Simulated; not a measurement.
**Debugging a many-body input for ZnS2 (Pa-3)**

A first try at the G0W0 gap of ZnS2 (Pa-3), what the program said, and an input that works.

Main program and level: unnamed code; G0W0 on LDA, plane waves, PAW.

**1. Set-up**

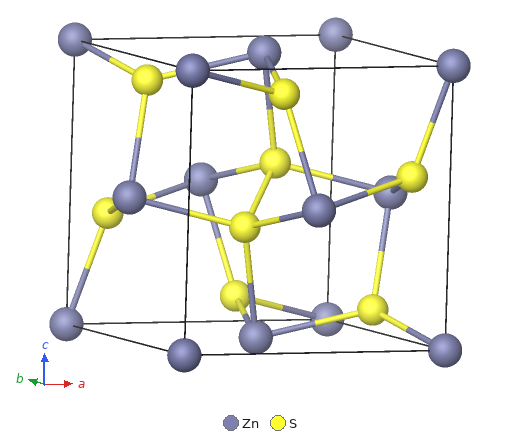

The starting structure, seen slightly off an axis (zinc blue, sulfur yellow). Bonds to atoms that aren't drawn are left out. Some periodic images of atoms are drawn too.

Coordinates:

```cif
data_structure
_symmetry_space_group_name_H-M 'P 1'
_symmetry_Int_Tables_number 1
_cell_length_a 5.9454
_cell_length_b 5.9454
_cell_length_c 5.9454
_cell_angle_alpha 90.000
_cell_angle_beta 90.000
_cell_angle_gamma 90.000
_cell_volume 210.16
loop_
_atom_site_label
_atom_site_type_symbol
_atom_site_fract_x
_atom_site_fract_y
_atom_site_fract_z
_atom_site_occupancy
Zn1 Zn 0.50000 0.50000 0.00000 1
Zn2 Zn 0.50000 0.00000 0.50000 1
Zn3 Zn 0.00000 0.50000 0.50000 1
Zn4 Zn 0.00000 0.00000 0.00000 1
S5 S 0.10025 0.89975 0.39975 1
S6 S 0.89975 0.39975 0.10025 1
S7 S 0.39975 0.10025 0.89975 1
S8 S 0.60025 0.60025 0.60025 1
S9 S 0.89975 0.10025 0.60025 1
S10 S 0.10025 0.60025 0.89975 1
S11 S 0.60025 0.89975 0.10025 1
S12 S 0.39975 0.39975 0.39975 1
```

The cell and positions are those that the Materials Project relaxed with its own functionals (PBE, PBE+U or r2SCAN), kept fixed. The default PAW set here is soft_2. Its files were made with PBE.

**2. First try**

Contents of input.yaml:

```yaml
crystal:
  lattice:
    - [5.94543046, 0.0, 0.0]
    - [0.0, 5.94543046, 0.0]
    - [0.0, 0.0, 5.94543046]
  atoms:
    - { symbol: Zn, position: [0.5, 0.5, 0.0] }
    - { symbol: Zn, position: [0.5, 0.0, 0.5] }
    - { symbol: Zn, position: [0.0, 0.5, 0.5] }
    - { symbol: Zn, position: [0.0, 0.0, 0.0] }
    - { symbol: S, position: [0.10024639, 0.89975361, 0.39975361] }
    - { symbol: S, position: [0.89975361, 0.39975361, 0.10024639] }
    - { symbol: S, position: [0.39975361, 0.10024639, 0.89975361] }
    - { symbol: S, position: [0.60024639, 0.60024639, 0.60024639] }
    - { symbol: S, position: [0.89975361, 0.10024639, 0.60024639] }
    - { symbol: S, position: [0.10024639, 0.60024639, 0.89975361] }
    - { symbol: S, position: [0.60024639, 0.89975361, 0.10024639] }
    - { symbol: S, position: [0.39975361, 0.39975361, 0.39975361] }
kpoints:
  mp_grid: { grid: [2, 2, 2] }
hamiltonian:
  xc: lda
scf:
  occupations: { method: fixed }
gw:
  n_empty_bands: 4
  ecut_chi: 40
  qp_bands: [v4, c4]
  qp_kpoints: band_edges
  screening: { model: contour_deformation }
```

Run with:

```sh
dft run input.yaml --threads 4 --pin off --max-ram 18432MiB --backend cpu --events-out ev --progress --plain --runs-dir out
```

Numbers of over 12 decimals in the logs are rounded to 6 here.

The program printed:

```text
Engine: dft, aarch64-unknown-linux-gnu
Pseudopotentials: kind: paw
Pseudopotential: Zn, paw, valence charge 12, recommended cutoff 420 eV (normal), Zn.paw
Pseudopotential: S, paw, valence charge 6, recommended cutoff 420 eV (normal), S.paw
Functional definition: SPW92
  exchange = slater_x
  correlation = pw_c
Crystal: 12 atoms, lattice volume = 210.160 Å³
Basis set: ecut = 420 eV, 4067 PW (Γ)
Bands: 60, of which v1, the nominal top of the filled ones, is band 48 counted from 1 (47 counted from 0)
Symmetry: 24 space group operations
Space group: Pa-3 (ITA 205), of the structure as read, at distance tolerance 5.9e-5 Å
k-points: 4 of 8
Non-local potential: Zn, projectors of the file, l = 0: 2, l = 1: 2, l = 2: 3, l = 3: 1
Non-local potential: S, projectors of the file, l = 0: 2, l = 1: 2, l = 2: 2
PAW form: soft (Blöchl's): semilocal exchange-correlation on the pseudo side does not see the compensation charge
PAW frozen core: Zn, regenerated for the run's functional, and the local potential with it (the file was generated under x = pbe(κ = 0.804, μ = 0.219515), c = pbe(β = 0.066725))
PAW frozen core: S, regenerated for the run's functional, and the local potential with it (the file was generated under x = pbe(κ = 0.804, μ = 0.219515), c = pbe(β = 0.066725))
PAW one-centre angular grid: Zn, 590 points (default); XC on 64 Gauss nodes
PAW one-centre angular grid: S, 110 points (default); XC on 64 Gauss nodes
Initial density: superposition of atomic densities (neutral atoms: chi_scale 0, normalization atom), corrected by the library's trained network
Initial wavefunctions: pseudopotential atomic-orbital guess
Functional: x = slater, c = lda
SCF iter   1: F=—  HF=-19946.332267 eV  |F-HF|=—  |Δ(HF+E_count)|=         —  Δρ=6.79e-3  dr2=8.00e-2  ethr=1.77e-3  ⟨swp⟩=5.2  Hψ=939  notcnv=0  defer=34
preconditioner: auto → Resta (q_TF=auto, 2.394 Å⁻¹)  ε∞=7.1  [insulator: Δε(μ)=1.618 eV  Ē_g=10.195 eV  n_scr=56 (ndim 8)  ℏωp=25.1 eV  f_vac=0.000  ε∞_Penn≈7.1]
SCF iter   2: F=—  HF=-19946.312530 eV  |F-HF|=—  |Δ(HF+E_count)|=   1.97e-2  Δρ=3.30e-3  dr2=2.21e-2  ethr=8.33e-5  ⟨swp⟩=3.0  Hψ=464  notcnv=0  defer=36
SCF iter   3: F=—  HF=-19946.308380 eV  |F-HF|=—  |Δ(HF+E_count)|=   4.15e-3  Δρ=2.00e-3  dr2=4.01e-3  ethr=2.30e-5  ⟨swp⟩=2.5  Hψ=394  notcnv=0  defer=36
SCF iter   4: F=—  HF=-19946.305828 eV  |F-HF|=—  |Δ(HF+E_count)|=   2.55e-3  Δρ=3.45e-4  dr2=1.47e-4  ethr=4.18e-6  ⟨swp⟩=2.0  Hψ=389  notcnv=0  defer=33
SCF iter   5: F=—  HF=-19946.305835 eV  |F-HF|=—  |Δ(HF+E_count)|=   7.35e-6  Δρ=5.41e-5  dr2=6.53e-6  ethr=1.53e-7  ⟨swp⟩=2.8  Hψ=417  notcnv=0  defer=23
SCF iter   6: F=—  HF=-19946.305837 eV  |F-HF|=—  |Δ(HF+E_count)|=   1.05e-6  Δρ=1.81e-5  dr2=7.22e-7  ethr=6.80e-9  ⟨swp⟩=2.0  Hψ=393  notcnv=0  defer=23
SCF iter   7: F=-19946.305837 eV  HF=-19946.305837 eV  |F-HF|=1.81e-9  |Δ(HF+E_count)|=   1.91e-7  Δρ=2.95e-6  dr2=1.77e-8  ethr=1.04e-10  ⟨swp⟩=11.8  Hψ=931  notcnv=0
SCF 1 converged in 7 iterations: F = -19946.305837 eV  dr2 = 1.77e-8
[...]
NSCF: frozen V_eff on 4 k-points
SCF converged after 7 iterations
Free energy (F): -19946.305837 eV
Harris-Foulkes:  -19946.305837 eV  (|F-HF|=1.81e-9)
Internal energy: -19946.305837 eV  (E = F + TS)
E sigma→0 (E₀):  -19946.305837 eV
Fermi energy:    7.937155 eV
--- Per-component energies (eV) ---
  E_band       = 116.685207
  E_kinetic    = 1383.925104
  E_local      = -8192.238953  (includes V_loc(G=0)·N_el)
  E_nonlocal   = 2712.152437
  E_hartree    = 3389.050882
  E_xc         = -1309.804059
  E_vxc        = -913.452817  (∫ρ·V_xc dr)
  E_paw        = -11584.323699  (= ΣΔE_a)
  E_vpaw       = -1651.799791  (= ΣTr[D̂ρ^β])
  E_aug_tail   = -0.001438  (compensation charges beyond the density's cutoff)
  E_ewald      = -6352.520257
  E_core_change = 7.454146  (= ΣΔE_core)
  E_smearing   = -0.000000  (= −TS)
  E_closure    = 0.000000  (closes the sum)
  Σ components = -19946.305837   (vs F -19946.305837, Δ=0.00e0)
--- Band table (eV) ---
  k-point 0: bands = [... 44 lower, 7.2139, 7.2139, 7.9372, 7.9372, 9.5717, 10.0776, 10.7091, 10.7091, ... 8 higher]
  k-point 1: bands = [... 44 lower, 6.1030, 6.1030, 7.7150, 7.7150, 9.7446, 9.7446, 9.8002, 9.8002, ... 8 higher]
  k-point 2: bands = [... 44 lower, 6.2640, 6.2640, 6.2640, 6.2640, 9.6002, 9.6002, 9.6002, 9.6002, ... 8 higher]
  k-point 3: bands = [... 44 lower, 5.5703, 5.5703, 5.5703, 5.5703, 9.7672, 9.7672, 9.7672, 9.7672, ... 8 higher]
Error: G₀W₀ refused: the quasiparticle rows reach c4, inside the degenerate multiplet of c3 to c5 at k-index 0, which gw.n_empty_bands = 4 cuts: a row's own level would stand in its own sum at a weight under one; raise gw.n_empty_bands to 5 or more, or end gw.qp_bands at c2 or below
```

Run time: 1.6 s. Hardware: 4 threads of Arm Neoverse V1, shared host; peak memory 0.48 GiB.

**What went wrong?**

The self-consistent loop converged; the step after it was not made. The program's words: G₀W₀ refused: the quasiparticle rows reach c4, inside the degenerate multiplet of c3 to c5 at k-index 0, which gw.n_empty_bands = 4 cuts: a row's own level would stand in its own sum at a weight under one; raise gw.n_empty_bands to 5 or more, or end gw.qp_bands at c2 or below

The fault: four empty bands in G0W0. The sums over empty states are cut off almost at the gap, so screening and correlation are far from complete.

**3. A better input**

G0W0 replaces the xc potential by the self-energy, built once from these orbitals. Only a window of levels is corrected, while the sums run over the empty bands that the input names.

input.yaml: that of step 2 with these lines changed.

```diff
@@ -25,4 +25,4 @@
 gw:
-  n_empty_bands: 4
-  ecut_chi: 40
+  n_empty_bands: 448
+  ecut_chi: 96
   qp_bands: [v4, c4]
```

The program printed:

```text
[...]
Crystal: 12 atoms, lattice volume = 210.160 Å³
Basis set: ecut = 420 eV, 4067 PW (Γ)
Bands: 60, of which v1, the nominal top of the filled ones, is band 48 counted from 1 (47 counted from 0)
Symmetry: 24 space group operations
[...]
k-points: 4 of 8
[...]
SCF iter   1: F=—  HF=-19946.332267 eV  |F-HF|=—  |Δ(HF+E_count)|=         —  Δρ=6.79e-3  dr2=8.00e-2  ethr=1.77e-3  ⟨swp⟩=5.2  Hψ=939  notcnv=0  defer=34
[...]
SCF iter   7: F=-19946.305837 eV  HF=-19946.305837 eV  |F-HF|=1.81e-9  |Δ(HF+E_count)|=   1.91e-7  Δρ=2.95e-6  dr2=1.77e-8  ethr=1.04e-10  ⟨swp⟩=11.8  Hψ=931  notcnv=0
SCF 1 converged in 7 iterations: F = -19946.305837 eV  dr2 = 1.77e-8
[...]
NSCF: frozen V_eff on 4 k-points
G₀W₀ screening: q 1/4
[... further progress lines ...]
SCF converged after 7 iterations
Free energy (F): -19946.305837 eV
[...]
Internal energy: -19946.305837 eV  (E = F + TS)
[...]
0    45      7.2139   -21.1991     2.4942   -18.3129  0.7523     6.8192     6.8219  root
     0    46      7.2139   -21.1991     2.4942   -18.3129  0.7523     6.8192     6.8219  root
     0    47      7.9372   -21.7102     2.3941   -18.9695  0.7548     7.5888     7.5905  root
     0    48      7.9372   -21.7102     2.3941   -18.9695  0.7548     7.5888     7.5905  root
     0    49      9.5717    -8.6448    -4.4928   -13.8342  0.7569    10.2779    10.2682  root
     0    50     10.0776   -10.7043    -4.6234   -16.1628  0.7713    10.9251    10.9126  root
     0    51     10.7091   -10.2869    -4.9189   -15.9788  0.7296    11.4919    11.4820  root
     0    52     10.7091   -10.2869    -4.9189   -15.9788  0.7296    11.4919    11.4820  root
[...]
3    49      9.7672    -9.5993    -4.3096   -14.6200  0.7705    10.4873    10.4783  root
     3    50      9.7672    -9.5993    -4.3096   -14.6200  0.7705    10.4873    10.4783  root
     3    51      9.7672    -9.5993    -4.3096   -14.6200  0.7705    10.4873    10.4783  root
     3    52      9.7672    -9.5993    -4.3096   -14.6200  0.7705    10.4873    10.4783  root
[key lines of the parts left out:]
Fermi energy:    7.937155 eV
```

It took 56 s on 4 threads; peak memory 2.3 GiB.

Numbers from this step:

- bands summed: 496
- RPA ε∞ on this mesh (eigenvalues): 9.657, 9.657, 9.657
- plane waves in the screening matrix: 461
- q-points in the mesh: 8
- G0W0 gap on the mesh: 2.678 eV
- k of the valence top: 0, 0, 0
- k of the conduction bottom: 0, 0, 0
- starting gap on the mesh: 1.635 eV
- Z at the valence top: 0.7548
- Z at the conduction bottom: 0.7569
- least direct G0W0 gap on the computed points: 2.678 eV

The gap on the mesh goes from 1.63 eV to 2.68 eV, a correction of +1.04 eV. Between the two edge states, bare exchange in place of the xc potential would open the gap by 7.93 eV, and correlation takes back 6.89 eV.

**4. What came out**

* first try: the many-body step was refused after 1.6 s
* better run: G0W0 gap on the mesh 2.68 eV (2×2×2 mesh, 448 empty bands, screening to 96 eV)

The second run differs in: empty bands and screening cutoff (eV). Bands and cutoff are finite, so the gap is not at the basis limit. The miss can reach some tenths of an eV and take either sign; the mesh is an error of its own. The 2×2×2 mesh is coarse for this cell (its supercell is 12 Å along the shortest edge). The RPA ε∞ on it, from the LDA start, is 9.66; such meshes misread the long-range screening, most where the gap is narrow.

[Paths, hosts, dates, memory and timing lines, banners, echoed tables and standing remarks are left out of the program output.]

[Logs are printed without paths, hosts, clocks, repeated set-up lines and the standing remarks that a program may print on its own settings, such as how far it seeks lower states.]

[Runs of the session that timed out or met a known fault of the program may be left out.]

[Cells called generated may have been cut or substituted from an entry of the Crystallography Open Database or the Materials Project.]

[Hosts, paths, dates, database ids (printed as entryN), source tags and the programs' standing remarks are cut or masked in the printed files.]
